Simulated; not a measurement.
Single-point calculation, with input and output: Eu

System: Eu (Im-3m, 2 atoms in the cell).
Method: DFT, PBE, all-electron LAPW, scalar-relativistic, spin-polarised.

The structure derives from an entry of the Crystallography Open Database. It belongs to a series of runs on one base structure; here: parallel moments, LAPW. Figures and captions count atoms from 1; the log counts them from 0 in places.

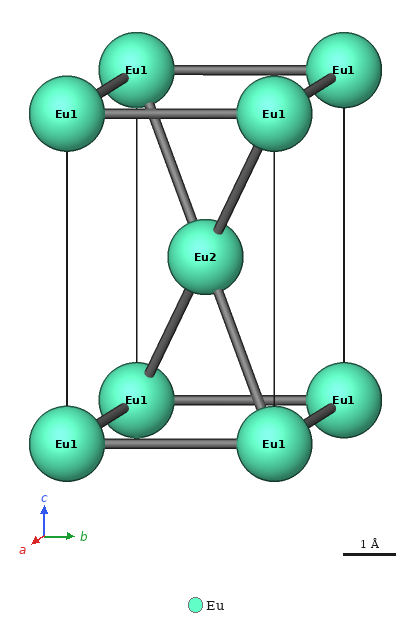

Figure 1. The structure (ball-and-stick view of the cell of the calculation, seen slightly off an axis; atoms are numbered from 1 in the order of the input).

### Input
```yaml
crystal:
  lattice:
    - [-2.303, 2.303, 2.303]
    - [2.303, -2.303, 2.303]
    - [4.606, 4.606, 0.0]
  atoms:
    - { symbol: Eu, position: [0.0, 0.0, 0.0], spin: 7.0 }
    - { symbol: Eu, position: [0.5, 0.5, 0.5], spin: 7.0 }
magnetization:
  spin_polarized: true
kpoints:
  mp_grid: { grid: [8, 8, 5] }
scf:
  occupations: { method: fermi_dirac, width: 0.05 }
hamiltonian:
  xc: pbe
  pseudopotentials: { kind: all_electron, lapw: { basis_error: 0.0005 } }
output:
  forces: true
  stress: true
  eigenvalues: true
  populations: true
```

Machine: 1 thread of Intel Xeon (Granite Rapids), 128 GiB of memory available, shared host.

Run as:
```bash
dft run input.yaml --threads 1 --pin off --max-ram 3072MiB --backend cpu --events-out ev --progress --plain --runs-dir out
```

### What the program printed
```
Eu: projections on atomic orbitals take those of the free atom 1s2 2s2 2p6 3s2 3p6 3d10 4s2 4p6 4d10 4f7 5s2 5p6 5d0 6s2, of charge +0.00 (hamiltonian.pseudopotentials.projection_atoms)
LAPW: plane waves up to 6.656 Å⁻¹, error target 5.0e-4 eV per atom; small_component_spin mean_spin; Eu in spheres of 1.994 Å, 27 of its electrons in bands, Dirac shells [] (how accurate: hamiltonian.pseudopotentials.lapw.basis_error, Limitations)
Engine: dft, x86_64-unknown-linux-gnu
Pseudopotentials: kind: all_electron
Pseudopotential: Eu, LAPW, valence charge 27, lapw/all_electron/scalar/gaussian/Eu, Koelling and Harmon's equation, gaussian nucleus
Functional definition: PBE
  parameter kappa = 0.804
  parameter beta = 0.06672455060314922
  exchange = pbe_x(kappa = kappa, mu = beta*pi^2/3)
  correlation = pbe_c(beta = beta)
Crystal: 2 atoms, lattice volume = 97.717 Å³
Basis set: ecut = 168.7930355076862 eV, 475 PW (Γ), exchange–correlation at level 2
Bands: 41, of which v1, the nominal top of the filled ones, is band 27 counted from 1 (26 counted from 0)
Symmetry: 16 space group operations
Space group: Im-3m (ITA 229), of the structure as read, at distance tolerance 4.6e-5 Å
Magnetic group: BNS 229.140 (UNI 1642), of the structure as read, at distance tolerance 4.6e-5 Å
k-points: 63 of 320
Non-local potential: Eu, projectors of the file, none
Initial density: superposition of atomic densities (chi_scale 0.1, normalization cell)
Starting moments: Σ|m| = 14 μB on 2 of 2 sites
Initial wavefunctions: plane waves of lowest kinetic energy (no species holds an atomic orbital)
Functional: x = pbe(κ = 0.804, μ = 0.2195149727645171), c = pbe(β = 0.06672455060314922)
iter 1 solved again at ethr=4.75e-5 eV; its pass at ethr=1.00e-1 eV (dr2=2.56e-2 eV) is discarded
SCF iter   1: F=—  HF=-590142.506352 eV  |F-HF|=—  |Δ(HF+E_count)|=         —  Δρ=2.93e-3 (↑2.93e-3 ↓2.18e-3)  dr2=2.57e-2  dr2_m=2.18e-3  M=14.290 μB ∫|m|=14.290 μB  β_m=0.30  ethr=4.75e-5  ⟨swp⟩=3.0  Hψ=33661  notcnv=0
Mixer restart at iter 1: flushing history
preconditioner: auto → Kerker (q_TF=auto, 2.472 Å⁻¹)  [metal: Δε(μ)=0.020 eV  Ē_g=11.161 eV  σ=0.050 eV  W_gap=0.10  n_scr=22 (ndim 8)  ℏωp=20.6 eV  f_vac=0.000  D(μ)=2.34/eV (n_scr^D=18)]
spin=Collinear: Kerker preconditioning applied to the charge; magnetization (m = ρ↑ − ρ↓) channel mixes plain (no charge-response kernel on spin).
SCF iter   2: F=—  HF=-590142.508277 eV  |F-HF|=—  |Δ(HF+E_count)|=   1.92e-3  Δρ=2.40e-3 (↑2.40e-3 ↓1.84e-3)  dr2=1.73e-2  dr2_m=1.65e-3  M=14.343 μB ∫|m|=14.343 μB  β_m=0.65  ethr=4.75e-5  ⟨swp⟩=2.0  Hψ=15360  notcnv=0
SCF iter   3: F=—  HF=-590142.530229 eV  |F-HF|=—  |Δ(HF+E_count)|=   2.20e-2  Δρ=1.47e-3 (↑1.47e-3 ↓9.96e-4)  dr2=7.48e-3  dr2_m=4.72e-4  M=14.445 μB ∫|m|=14.445 μB  β_m=0.57  ethr=3.21e-5  ⟨swp⟩=2.5  Hψ=15502  notcnv=0
SCF iter   4: F=—  HF=-590142.527183 eV  |F-HF|=—  |Δ(HF+E_count)|=   3.05e-3  Δρ=8.55e-4 (↑8.55e-4 ↓7.10e-4)  dr2=2.54e-3  dr2_m=2.65e-4  M=14.523 μB ∫|m|=14.524 μB  β_m=0.78  ethr=1.39e-5  ⟨swp⟩=2.0  Hψ=15428  notcnv=0
SCF iter   5: F=—  HF=-590142.530930 eV  |F-HF|=—  |Δ(HF+E_count)|=         —  Δρ=3.24e-4 (↑3.24e-4 ↓2.70e-4)  dr2=4.37e-4  dr2_m=3.64e-5  M=14.607 μB ∫|m|=14.607 μB  β_m=0.89  ethr=4.70e-6  ⟨swp⟩=3.0  Hψ=15704  notcnv=0
the basis was enlarged: its passes take 944.5 KiB over the memory plan, 2 of 2 planned eigensolver slots
iter 6 solved again at ethr=5.28e-8 eV; its pass at ethr=8.09e-7 eV (dr2=2.85e-5 eV) is discarded
SCF iter   6: F=—  HF=-590142.531381 eV  |F-HF|=—  |Δ(HF+E_count)|=   4.51e-4  Δρ=7.33e-5 (↑7.33e-5 ↓6.52e-5)  dr2=2.85e-5  dr2_m=1.37e-6  M=14.656 μB ∫|m|=14.657 μB  β_m=0.94  ethr=5.28e-8  ⟨swp⟩=2.0  Hψ=25575  notcnv=0
SCF iter   7: F=—  HF=-590142.531421 eV  |F-HF|=—  |Δ(HF+E_count)|=   4.02e-5  Δρ=2.94e-5 (↑2.94e-5 ↓2.62e-5)  dr2=4.11e-6  dr2_m=2.40e-7  M=14.666 μB ∫|m|=14.666 μB  β_m=0.97  ethr=5.28e-8  ⟨swp⟩=3.0  Hψ=15678  notcnv=0
SCF iter   8: F=—  HF=-590142.531429 eV  |F-HF|=—  |Δ(HF+E_count)|=   8.51e-6  Δρ=7.00e-6 (↑5.05e-6 ↓7.00e-6)  dr2=7.02e-8  dr2_m=2.01e-8  M=14.672 μB ∫|m|=14.672 μB  β_m=0.99  ethr=7.61e-9  ⟨swp⟩=3.0  Hψ=15748  notcnv=0
SCF iter   9: F=—  HF=-590142.531430 eV  |F-HF|=—  |Δ(HF+E_count)|=   5.24e-7  Δρ=3.66e-6 (↑1.99e-6 ↓3.66e-6)  dr2=2.43e-8  dr2_m=4.10e-9  M=14.673 μB ∫|m|=14.673 μB  β_m=0.99  ethr=1.30e-10  ⟨swp⟩=3.1  Hψ=16022  notcnv=0
SCF iter  10: F=-590142.531430 eV  HF=-590142.531430 eV  |F-HF|=7.33e-9  |Δ(HF+E_count)|=   1.27e-7  Δρ=1.61e-6 (↑8.95e-7 ↓1.61e-6)  dr2=5.96e-9  dr2_m=9.44e-10  M=14.673 μB ∫|m|=14.674 μB  ethr=4.49e-11  ⟨swp⟩=3.2  Hψ=16195  notcnv=0
SCF 1 converged in 10 iterations: F = -590142.531430 eV  dr2 = 5.96e-9
```

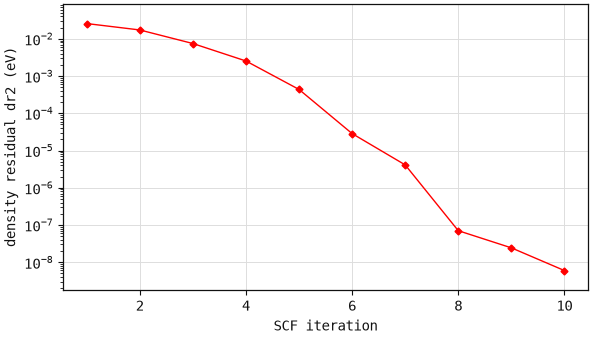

Figure 2. Convergence of the self-consistent field: density residual dr2 against the SCF iteration. The residual falls at every step.

```
SCF converged after 10 iterations
Magnetization: 14.6733 μB (34.3367 up, 19.6633 down)
Absolute magnetization: 14.6737 μB (∫|ρ↑−ρ↓|)
Spin contamination: 0.0091 ħ² per cell (⟨S²⟩ above its minimum at these occupations)
Per-site moments (μB) at R_I (Å): [(7.17002449973592, 1.9944564751958334), (7.17002449973592, 1.9944564751958334)]
Free energy (F): -590142.531430 eV
Harris-Foulkes:  -590142.531430 eV  (|F-HF|=7.33e-9)
Internal energy: -590142.504242 eV  (E = F + TS)
E sigma→0 (E₀):  -590142.517836 eV
Entropy (-TS):   -0.027188 eV (-13.594 meV/atom)
Fermi energy:    9.175039 eV
--- Per-component energies (eV) ---
  E_band       = -2507.094405
  E_kinetic    = 639761.401079
  E_xc         = -13241.996443
  E_electrostatic = -1216661.908878  (all electrons and nuclei)
  E_smearing   = -0.027188  (= −TS)
  E_closure    = 0.000000  (closes the sum)
  E_atoms      = -590122.027865  (free atoms, spherical and without spin; not in F)
  Σ components = -590142.531430   (vs F -590142.531430, Δ=0.00e0)
  Basis errors (estimates in eV, not in F): energy 3.0e-5 per atom: plane waves 9.0e-6 (4.7e-6 summed), levels above the bands 1.9e-29, relativity 1.2e-7, radial functions 2.1e-5, core shells 2.4e-8; eigenvalues (radial functions only) 5.3e-7; not estimated: angular momenta, meshes, grids; target (lapw.basis_error) 5.0e-4; muffin-tin radii Eu 1.994 Å
--- Forces (eV/Å), atoms counted from 1 ---
  atom   1  Eu    -0.00000000    -0.00000000     0.00000000
  atom   2  Eu    -0.00000000    -0.00000000    -0.00000000
  max |Σ_I F_I| component: 1.04e-30 eV/Å
--- Stress (GPa, compression-positive) ---
       -1.514384       0.037814      -0.000000
        0.037814      -1.514384       0.000000
       -0.000000       0.000000      -1.540943
  P = ⅓ Tr σ = -1.5232 GPa (-15.232 kbar)
--- Band table (eV; the first three rows and the last of 126) ---
  k-point 0 ↑: bands = ["-123.4876", "-123.4876", "-123.4875", "-123.4875", "-123.4874", "-123.4874", "-123.4838", "-123.4838", "-123.4837", "-123.4837", "-32.4790", "-32.4612", "-11.4516", "-11.2721", "-11.1811", "-11.1808", "-11.1807", "-11.1806", "5.0312", "7.6178", "8.6115", "8.6163", "8.6163", "8.6167", "8.6204", "8.6404", "8.7102", "8.7253", "8.7315", "8.7316", "8.7316", "8.7324", "8.7449", "8.7660", "9.6327", "9.6953", "10.8975", "10.8980", "10.8983", "12.2199", "12.3558"]
  k-point 1 ↑: bands = ["-123.4876", "-123.4876", "-123.4875", "-123.4875", "-123.4874", "-123.4874", "-123.4838", "-123.4838", "-123.4837", "-123.4837", "-32.4773", "-32.4629", "-11.4266", "-11.2635", "-11.2075", "-11.1899", "-11.1808", "-11.1807", "5.2281", "7.3173", "8.6149", "8.6161", "8.6189", "8.6229", "8.6235", "8.6469", "8.6933", "8.7079", "8.7227", "8.7263", "8.7276", "8.7284", "8.7445", "8.7532", "9.6586", "9.7962", "10.7580", "10.8217", "11.1071", "12.1706", "12.2822"]
  k-point 2 ↑: bands = ["-123.4876", "-123.4876", "-123.4875", "-123.4875", "-123.4874", "-123.4874", "-123.4838", "-123.4838", "-123.4837", "-123.4837", "-32.4729", "-32.4674", "-11.3604", "-11.2767", "-11.2409", "-11.2128", "-11.1807", "-11.1807", "5.7829", "6.5717", "8.6167", "8.6211", "8.6214", "8.6231", "8.6418", "8.6668", "8.6727", "8.6847", "8.6986", "8.7021", "8.7207", "8.7212", "8.7437", "8.7441", "9.9522", "10.0658", "10.4267", "10.4582", "11.7023", "12.0581", "12.2032"]
  k-point 62 ↓: bands = ["-118.0224", "-118.0224", "-118.0222", "-118.0222", "-118.0217", "-118.0217", "-118.0086", "-118.0086", "-118.0083", "-118.0083", "-29.3283", "-29.3226", "-9.1311", "-9.0993", "-9.0174", "-8.9797", "-8.9761", "-8.9027", "9.0345", "9.3433", "9.4560", "9.8208", "11.2027", "11.6003", "11.6152", "11.9624", "13.0670", "13.1904", "13.2168", "13.2411", "13.4734", "13.4890", "13.5003", "13.5100", "13.5325", "13.5332", "13.5959", "13.6447", "13.6874", "13.7145", "14.4673"]
--- Löwdin populations: 2 sites ---
  site symbol       q [e]    m [muB]
     0     Eu     62.9609     7.3216
     1     Eu     62.9609     7.3216
  spilling = 0.000620 (of n_electrons = 126.000000)
```

### File populations.tsv
```
# site	symbol	l	j	q_up	q_dn
# orbitals = lowdin
# n_electrons = 126.000000
# spilling = 0.000620
# projection_atom_Eu: 1s2 2s2 2p6 3s2 3p6 3d10 4s2 4p6 4d10 4f7 5s2 5p6 5d0 6s2
0	Eu	0_1S	-	1.000000	1.000000
0	Eu	0_2S	-	0.999991	0.999991
0	Eu	0_3S	-	0.999881	0.999876
0	Eu	0_4S	-	0.998739	0.998698
0	Eu	0_5S	-	0.978149	0.980158
0	Eu	0_6S	-	0.423082	0.405639
0	Eu	1_2P	-	3.000000	3.000000
0	Eu	1_3P	-	2.999998	2.999998
0	Eu	1_4P	-	2.999916	2.999888
0	Eu	1_5P	-	2.986630	2.975106
0	Eu	2_3D	-	4.999999	4.999999
0	Eu	2_4D	-	4.999968	4.999974
0	Eu	2_5D	-	0.865201	0.458280
0	Eu	3_4F	-	6.889698	0.002063
1	Eu	0_1S	-	1.000000	1.000000
1	Eu	0_2S	-	0.999991	0.999991
1	Eu	0_3S	-	0.999881	0.999876
1	Eu	0_4S	-	0.998739	0.998698
1	Eu	0_5S	-	0.978149	0.980158
1	Eu	0_6S	-	0.423082	0.405639
1	Eu	1_2P	-	3.000000	3.000000
1	Eu	1_3P	-	2.999998	2.999998
1	Eu	1_4P	-	2.999916	2.999888
1	Eu	1_5P	-	2.986630	2.975106
1	Eu	2_3D	-	4.999999	4.999999
1	Eu	2_4D	-	4.999968	4.999974
1	Eu	2_5D	-	0.865201	0.458280
1	Eu	3_4F	-	6.889698	0.002063
```

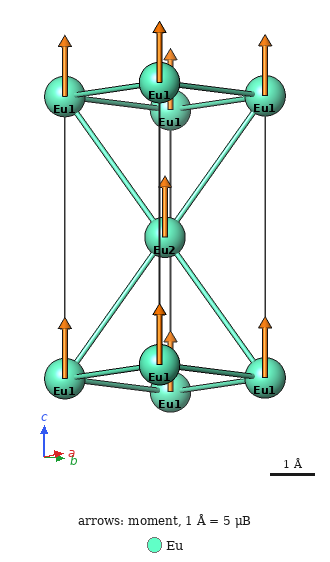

Figure 3. Magnetic moments of the sites as orange arrows (ball-and-stick view of the cell of the calculation, seen at an oblique angle; atoms are numbered from 1 in the order of the input); small moments hardly show. The run is collinear, so the axis drawn is arbitrary. Site moments: Eu1, Eu2 (7.17 μB). They are counted near the atoms and needn't add up to the moment of the cell.

### Results in brief

| quantity | value |
| --- | --- |
| outcome | converged |
| space group (tolerance 0.01 Å) | Im-3m (229) |
| electrons in bands (core shells apart) | 54 |
| free energy | −590142.5314 eV |
| Fermi energy | 9.175 eV |
| net moment of the cell | 14.67 μB |
| integrated absolute moment | 14.67 μB |
| pressure | −1.52 GPa |
| largest force (length of the vector) | under 0.001 eV/Å |
| wall time | 38 s |
| peak memory | 0.67 GiB |
